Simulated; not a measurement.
# B₃Si: crystal structure

B₃Si in the orthorhombic space group Imma, with a = 8.364 Å, b = 12.554 Å and c = 6.205 Å. This is the relaxed structure, by r²SCAN.

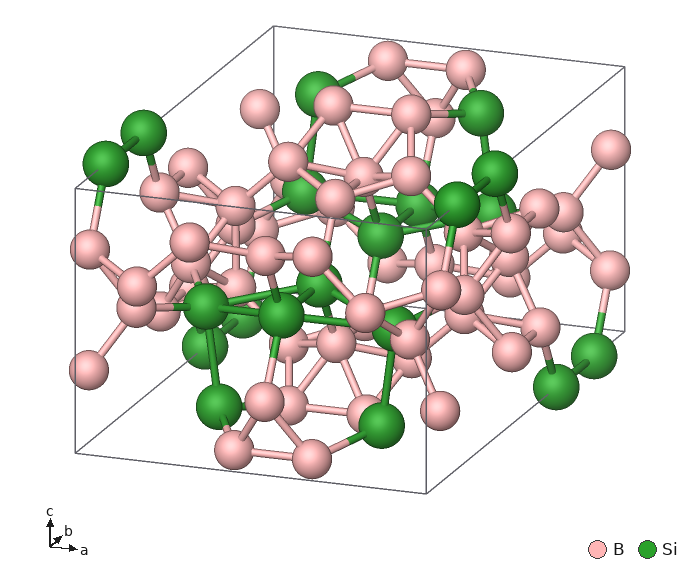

Thin lines mark the conventional cell.

Of the 48 B atoms in the cell, 32 have five B and one Si neighbours, 1.75–2.03 Å away. The other 16 have six B neighbours, five at 1.72–1.80 Å and one at 1.93 Å. Around each Si lie three Si and two B, 1.98–2.58 Å away. The bonds link all atoms into one three-dimensional net.

With 16 formula units in a cell of 651.5 Å³ the density is 2.47 g/cm³. The structure is taken as given: this run doesn't tell whether it is the form that the compound takes at room conditions.

Measured cost: 2.5 min on 4 threads of Arm Neoverse V1, shared host (cell relaxation, r2SCAN, SiB3, 32 atoms, k-mesh 6×6×6, cutoff 500 eV).
